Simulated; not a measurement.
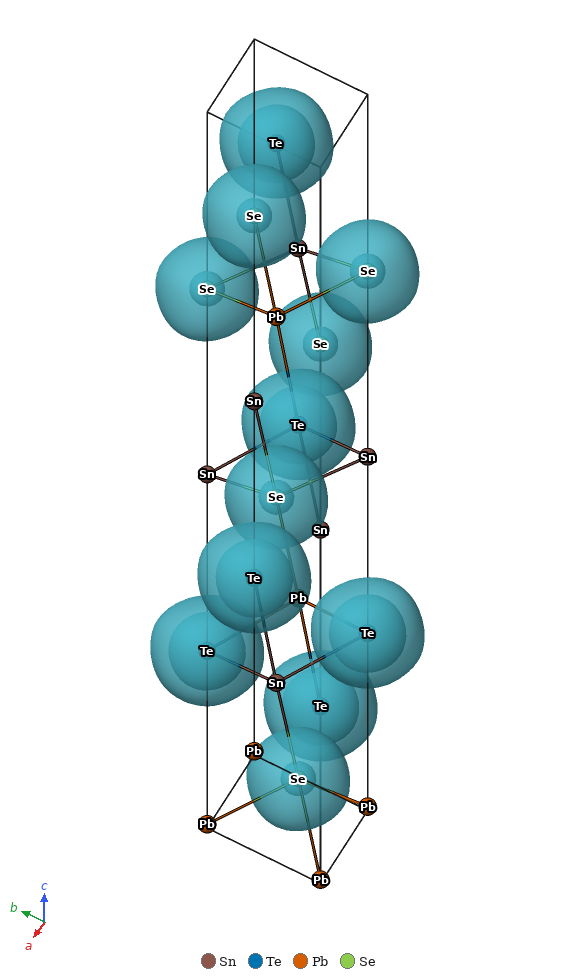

Figure 1: SnTePbSe. Isosurface of the ELF at 0.55 (cyan), seen at an oblique angle. Core shells and regions of very low density are left out. Sticks mark near contacts.

Space group R3m; a structure from a database of computed crystals, not necessarily the ambient phase.

Method: DFT LDA, scalar-relativistic, plane waves, PAW.

In a PAW calculation such maps are meaningful between the atoms, not at the nuclei.

Input

```
crystal:
  lattice:
    - [2.1703601633, 1.2530580245, 7.0783637003]
    - [-2.1703601633, 1.2530580245, 7.0783637003]
    - [0.0, -2.506116049, 7.0783637003]
  atoms:
    - { symbol: Sn, position: [0.4939782326, 0.4939782326, 0.4939782326] }
    - { symbol: Te, position: [0.247530183, 0.247530183, 0.247530183] }
    - { symbol: Pb, position: [0.0053231163, 0.0053231163, 0.0053231163] }
    - { symbol: Se, position: [0.7531684681, 0.7531684681, 0.7531684681] }
basis:
  ecutwfc: 420
kpoints:
  mp_grid: { grid: [12, 12, 12] }
hamiltonian:
  xc: lda
  pseudopotentials: { kind: paw }
scf:
  occupations: { method: gaussian, width: 0.03 }
output:
  forces: true
  stress: true
  eigenvalues: true
  write_density: true
  write_potential: true
  elf: true
  volumetric_format: npy
```

Command:

```sh
dft run input.yaml --threads 1 --pin off --max-ram 2048MiB --backend cpu --events-out ev --progress --plain --runs-dir out
```

Below, planes, directions and counts refer to the conventional cell (a = 4.34 Å, b = 4.34 Å, c = 21.24 Å, α = 90.00°, β = 90.00°, γ = 120.00°).

### Where are the electrons localised?

The ELF exceeds this value in three regions wrapped around Se (the valence shell of each) and three regions wrapped around Te (the valence shell of each), counted in one cell of 12 atoms. Any copies at cell faces, edges or corners count once. Along the contacts the grid gives the following. Sn–Se (2.96 Å): the ELF is about 0.40 at the midpoint. Pb–Se (3.04 Å): the ELF is about 0.30 at the midpoint.

The LDA single point behind this (4 atoms in its input) needed 3.4 min on one thread of Arm Neoverse N1, with a peak memory of 0.77 GiB. The host was shared, so the time is rough. The program was a development build.
